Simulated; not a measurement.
## Run report: Ru4Si15AsP16, single-point calculation (part 1 of 2)

System: Ru4Si15AsP16 (defect cell, 36 atoms in the cell).
Method: DFT PBE, scalar-relativistic, plane waves, PAW, spin-polarised.

The structure derives from a Materials Project entry.

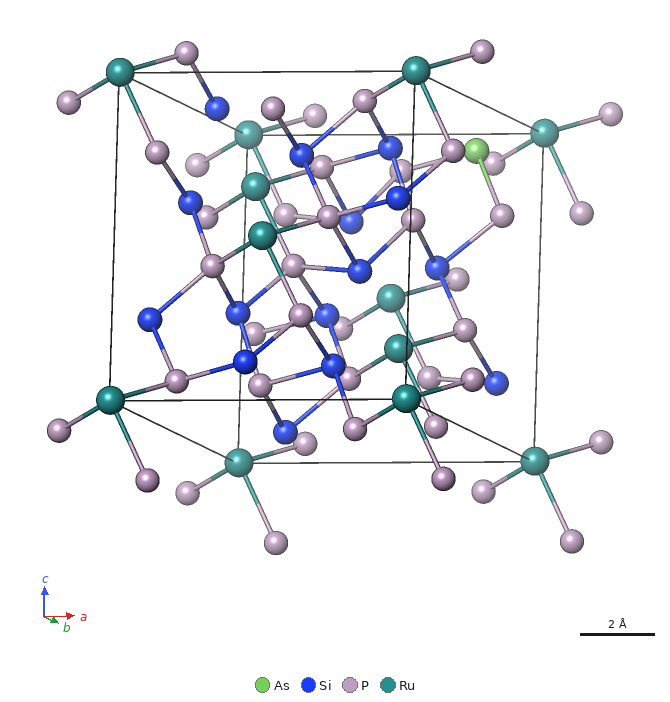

Fig. 1: The structure as given in the input (ball-and-stick view of the cell of the calculation, seen at an oblique angle; bonded neighbours outside the cell are drawn too).

### Input
```yaml
crystal:
  lattice:
    - [-0.418724, 5.620783, -5.729413]
    - [6.81727, 5.328094, 0.0]
    - [5.743672, -5.035405, -5.729413]
  atoms:
    - { symbol: As, position: [0.8472206563, 0.8359585145, 0.917162652] }
    - { symbol: Si, position: [0.3589041899, 0.8355413141, 0.4172460252] }
    - { symbol: Si, position: [0.1055696223, 0.3378677819, 0.6676956333] }
    - { symbol: Si, position: [0.6049602685, 0.3363192173, 0.1675265] }
    - { symbol: Si, position: [0.7015559275, 0.505823059, 0.8632600791] }
    - { symbol: Si, position: [0.2024634295, 0.5075586507, 0.3628370622] }
    - { symbol: Si, position: [0.9516692931, 0.0094185099, 0.6147295504] }
    - { symbol: Si, position: [0.4525871083, 0.0061493682, 0.1174273014] }
    - { symbol: Si, position: [0.394496128, 0.9193205225, 0.7187644052] }
    - { symbol: Si, position: [0.9014174808, 0.9191919307, 0.2240956916] }
    - { symbol: Si, position: [0.6501100518, 0.4161201327, 0.4708594978] }
    - { symbol: Si, position: [0.1529945733, 0.4130206218, 0.9683521959] }
    - { symbol: Si, position: [0.5122283439, 0.2575701968, 0.7950491356] }
    - { symbol: Si, position: [0.0174956146, 0.2527579064, 0.2953680979] }
    - { symbol: Si, position: [0.7627095872, 0.7538320936, 0.5447416992] }
    - { symbol: Si, position: [0.2656450368, 0.7547738323, 0.0466797441] }
    - { symbol: P, position: [0.7243805882, 0.2466318139, 0.9574325655] }
    - { symbol: P, position: [0.226052267, 0.247858426, 0.4569386128] }
    - { symbol: P, position: [0.9808079236, 0.7448507119, 0.7012934261] }
    - { symbol: P, position: [0.4795672751, 0.7447873448, 0.206963636] }
    - { symbol: P, position: [0.8598552051, 0.5598088968, 0.0239670648] }
    - { symbol: P, position: [0.3551233892, 0.5761521012, 0.5195089874] }
    - { symbol: P, position: [0.1025776204, 0.0776720937, 0.7715358185] }
    - { symbol: P, position: [0.604754147, 0.0761963636, 0.271978613] }
    - { symbol: P, position: [0.523351266, 1.00065564, 0.888101378] }
    - { symbol: P, position: [0.0477335452, 0.9858259346, 0.3916283543] }
    - { symbol: P, position: [0.794291599, 0.486390799, 0.639257184] }
    - { symbol: P, position: [0.2939868016, 0.4870312616, 0.1380081565] }
    - { symbol: P, position: [0.4015801873, 0.6662485019, 0.837584255] }
    - { symbol: P, position: [0.9022393892, 0.6638697299, 0.3375409412] }
    - { symbol: P, position: [0.6512507582, 0.1639258289, 0.5886598806] }
    - { symbol: P, position: [0.1549864281, 0.1604190685, 0.0893470111] }
    - { symbol: Ru, position: [0.25107624, 0.5033701625, 0.7477166818] }
    - { symbol: Ru, position: [0.7527950458, 0.4980687766, 0.2504126903] }
    - { symbol: Ru, position: [0.500922228, 1.0007964312, 0.5011138764] }
    - { symbol: Ru, position: [0.0025399729, 1.0029721726, 0.0022564322] }
magnetization:
  spin_polarized: true
basis:
  ecutwfc: 420
  fft_grid_basis: typed
kpoints:
  mp_grid: { grid: [2, 2, 1] }
hamiltonian:
  xc: pbe
scf:
  occupations: { method: gaussian, width: 0.05 }
  n_extra_bands: 14
output:
  forces: true
  stress: false
  eigenvalues: true
  bader: false
  write_density: false
  volumetric_format: npy
  populations: true
  band_densities:
    - { e_range: [-0.25, 0.25] }
    - { e_range: [-1.2, 0.0] }
    - { e_range: [0.0, 1.2] }
  dos:
    e_range: [-30, 8]
    de: 0.02
    method: { smearing: { sigma: 0.03, scheme: gaussian } }
    projected: { site_lists: { As: [As], P: [P], Ru: [Ru], Si: [Si] } }
checkpoint:
  read: start.run
  write: ck
  compress: false
  write_wavefunctions: false
  write_every: 100000
```

Hardware: 4 threads of Arm Neoverse V2, 24 GiB of memory available, shared host.

Launch command:
```bash
dft run input.yaml --threads 4 --pin off --max-ram 10240MiB --backend cpu --events-out ev --progress --plain --runs-dir out
```

### Log
```
Warning: checkpoint.read: spin seed differs: saved 51b73b4e5e64…, current 3be25e9ed831…; the loaded state replaces the seed-built initial guess (but the starting_ns of a DFT+U solve that opens without the state's occupation matrices), so the run may converge into the producing seed's basin, or, where the symmetry group that follows from this deck's starting moments and starting_ns does not hold the saved magnetisation, lose that magnetisation at its first build. Where atoms have moved since the state was saved, this difference can also decide whether moments are moved with them. A self-consistent run of this deck without the state starts from its starting moments and, under a DFT+U term, its starting_ns
scf.n_extra_bands = 14 over 110 filled bands (N_el = 219.0): the run solves 124 bands
Engine: dft, aarch64-unknown-linux-gnu
Pseudopotentials: kind: paw
Pseudopotential: As, paw, valence charge 15, recommended cutoff 420 eV (normal), As.paw
Pseudopotential: Si, paw, valence charge 4, recommended cutoff 420 eV (normal), Si.paw
Pseudopotential: P, paw, valence charge 5, recommended cutoff 420 eV (normal), P.paw
Pseudopotential: Ru, paw, valence charge 16, recommended cutoff 420 eV (normal), Ru.paw
Functional definition: PBE
  parameter kappa = 0.804
  parameter beta = 0.06672455060314922
  exchange = pbe_x(kappa = kappa, mu = beta*pi^2/3)
  correlation = pbe_c(beta = beta)
Crystal: 36 atoms, lattice volume = 604.338 Å³
Basis set: ecut = 420 eV, 11819 PW (Γ), exchange–correlation on 108×120×128 points (8 copies of the dense FFT grid, shifted against one another)
Bands: 124, of which v1, the nominal top of the filled ones, is band 110 counted from 1 (109 counted from 0)
Symmetry: 1 space group operations
Space group: P1 (ITA 1), of the structure as read, at distance tolerance 8.5e-5 Å
k-points: 4
Non-local potential: As, projectors of the file, l = 0: 2, l = 1: 2, l = 2: 3, l = 3: 1
Non-local potential: Si, projectors of the file, l = 0: 2, l = 1: 2, l = 2: 2
Non-local potential: P, projectors of the file, l = 0: 2, l = 1: 2, l = 2: 2
Non-local potential: Ru, projectors of the file, l = 0: 3, l = 1: 2, l = 2: 2, l = 3: 1
PAW form: soft (Blöchl's): semilocal exchange-correlation on the pseudo side does not see the compensation charge
PAW one-centre angular grid: As, 590 points (default); XC on 64 Gauss nodes
PAW one-centre angular grid: Si, 110 points (default); XC on 64 Gauss nodes
PAW one-centre angular grid: P, 110 points (default); XC on 64 Gauss nodes
PAW one-centre angular grid: Ru, 590 points (default); XC on 64 Gauss nodes
Initial density: read from a saved state, or passed on in memory by an earlier SCF of this step, an earlier step, the calling program or the single point that the run made first
Stability of the state it starts from, as read at its close in the collinear treatment: not read negative (Ritz values of 1 − χ₀K, real part plus size of imaginary part, from 0.98 to 1.4, by its mixing steps under no symmetry); its run was given moments
Initial wavefunctions: pseudopotential atomic-orbital guess
Functional: x = pbe(κ = 0.804, μ = 0.2195149727645171), c = pbe(β = 0.06672455060314922)
iter 1 solved again at ethr=5.48e-7 eV; its pass at ethr=3.10e-3 eV (dr2=1.20e-3 eV) is discarded
SCF iter   1: F=—  HF=-50011.063568 eV  |F-HF|=—  |Δ(HF+E_count)|=         —  Δρ=9.38e-7 (↑9.38e-7 ↓9.35e-7)  dr2=3.24e-8  dr2_m=3.97e-13  M=0.000 μB ∫|m|=0.000 μB  β_m=0.30  ethr=5.48e-7  ⟨swp⟩=4.0  Hψ=8436  notcnv=0
eigensolver tolerance schedule: the retry pair's looser diagonalisation over-reported the residual by 37083.27 of it (diagonalisation noise at an unbounded share of the residual, at the tolerance the schedule requests for it); recorded, not acted on — ethr = c·dr2/N_el stays at c = 1.0e-1
preconditioner: auto → Resta (q_TF=auto, 2.304 Å⁻¹)  ε∞=8.4  [insulator: Δε(μ)=0.178 eV  Ē_g=7.393 eV  σ=0.050 eV  W_gap=0.99  n_scr=124 (ndim 8)  ℏωp=20.1 eV  f_vac=0.000  D(μ)=0.51/eV (n_scr^D=0)  ε∞_Penn≈8.4]
spin=Collinear: Resta preconditioning applied to the charge; magnetization (m = ρ↑ − ρ↓) channel mixes plain (no charge-response kernel on spin).
SCF iter   2: F=—  HF=-50011.063631 eV  |F-HF|=—  |Δ(HF+E_count)|=   6.33e-5  Δρ=3.27e-7 (↑3.23e-7 ↓3.27e-7)  dr2=4.37e-9  dr2_m=2.08e-13  M=-0.000 μB ∫|m|=0.000 μB  β_m=0.30  ethr=1.48e-11  ⟨swp⟩=12.0  Hψ=5380  notcnv=0
SCF iter   3: F=-50011.063631 eV  HF=-50011.063631 eV  |F-HF|=3.93e-10  |Δ(HF+E_count)|=  1.38e-10  Δρ=2.32e-7 (↑2.31e-7 ↓2.32e-7)  dr2=1.97e-9  dr2_m=1.28e-13  M=-0.000 μB ∫|m|=0.000 μB  ethr=1.99e-12  ⟨swp⟩=1.0  Hψ=2036  notcnv=0
SCF 1 converged in 3 iterations: F = -50011.063631 eV  dr2 = 1.97e-9
  greatest PAW one-centre occupation: 0.999 electrons in one spin orbital (limit 2), on the As atom at site 0 (counted from 0), in its partial waves of l = 2
NSCF: frozen V_eff on 4 k-points
SCF converged after 3 iterations
Magnetization: -0.0000 μB (109.5000 up, 109.5000 down)
Absolute magnetization: 0.0000 μB (∫|ρ↑−ρ↓|, with the PAW one-centre terms)
Spin contamination: 0.0000 ħ² per cell (⟨S²⟩ above its minimum at these occupations)
Per-site moments (μB) at R_I (Å): [(-4.321926121515537e-9, 0.9870645152527571), (-5.361980976509766e-9, 0.9548430006675509), (-3.9095407031162914e-10, 0.955572672135787), (-1.120342266977224e-9, 0.9519308346597016), (1.4096386873886458e-8, 0.9185254067273428), (1.440757621091031e-9, 0.9193616390097387), (1.346275695115781e-8, 0.9208798383764973), (1.6492943238419134e-8, 0.9171108070622458), (1.7662108830290148e-8, 0.939015617319191), (9.573113603188805e-9, 0.9389758748982052), (3.989892414893841e-9, 0.9443922375609176), (1.497342684742111e-8, 0.9448230631317511), (1.8588526986594873e-8, 0.9222813596835521), (-2.4393540950139533e-9, 0.9387957021416159), (9.486340405730275e-9, 0.9374982306771431), (4.390202964828635e-9, 0.9384667769425237), (2.4738683356809413e-9, 0.9185254067273428), (-4.111768587130668e-9, 0.9193616390097387), (-5.232303937853909e-8, 0.9229785850864999), (-5.744193222353077e-9, 0.9171108070622458), (-4.6761434011807074e-8, 0.9201848126097977), (-7.29995250118396e-9, 0.9250687082444496), (-4.515409271247449e-9, 0.9208798383764973), (-5.485991649653431e-9, 0.9209780890962262), (-7.666432898789336e-8, 0.9222813596835521), (-7.055168891904382e-9, 0.9308164647863187), (-6.183614662308063e-9, 0.9297431305498481), (-8.494502975975138e-9, 0.932100062968342), (-5.736173189812284e-9, 0.9336363257949708), (-6.066271464247284e-9, 0.9316922908724309), (-6.318306182735652e-9, 0.9313357435084584), (-2.620585194220828e-10, 0.923790301904406), (6.5777114098520016e-9, 0.960331371732555), (-6.996136688611089e-10, 0.9652176211948192), (4.554645801204572e-8, 0.9626256541647895), (-7.293123811210462e-8, 0.9676076874356437)]
Free energy (F): -50011.063631 eV
Harris-Foulkes:  -50011.063631 eV  (|F-HF|=3.93e-10)
Internal energy: -50011.062999 eV  (E = F + TS)
E sigma→0 (E₀):  -50011.063315 eV
Entropy (-TS):   -0.000632 eV (-0.018 meV/atom)
Fermi energy:    10.689783 eV
--- Per-component energies (eV) ---
  E_band       = -785.119127
  E_kinetic    = 3938.952468
  E_local      = -14166.766612  (includes V_loc(G=0)·N_el)
  E_nonlocal   = 1626.079197
  E_hartree    = 5685.480310
  E_xc         = -2676.884663
  E_vxc        = -2741.603779  (∫ρ·V_xc dr)
  E_paw        = -32478.814167  (= ΣΔE_a)
  E_vpaw       = -812.740511  (= ΣTr[D̂ρ^β])
  E_aug_tail   = -0.000523  (compensation charges beyond the density's cutoff)
  E_ewald      = -11939.109009
  E_smearing   = -0.000632  (= −TS)
  E_closure    = 0.000000  (closes the sum)
  Σ components = -50011.063631   (vs F -50011.063631, Δ=0.00e0)
```

Timing: the run behind this (36 atoms in its input, 3 SCF iterations) took 1.8 min on 4 threads of Arm Neoverse V2. The machine was shared, so the time is rough. The program was a development build.
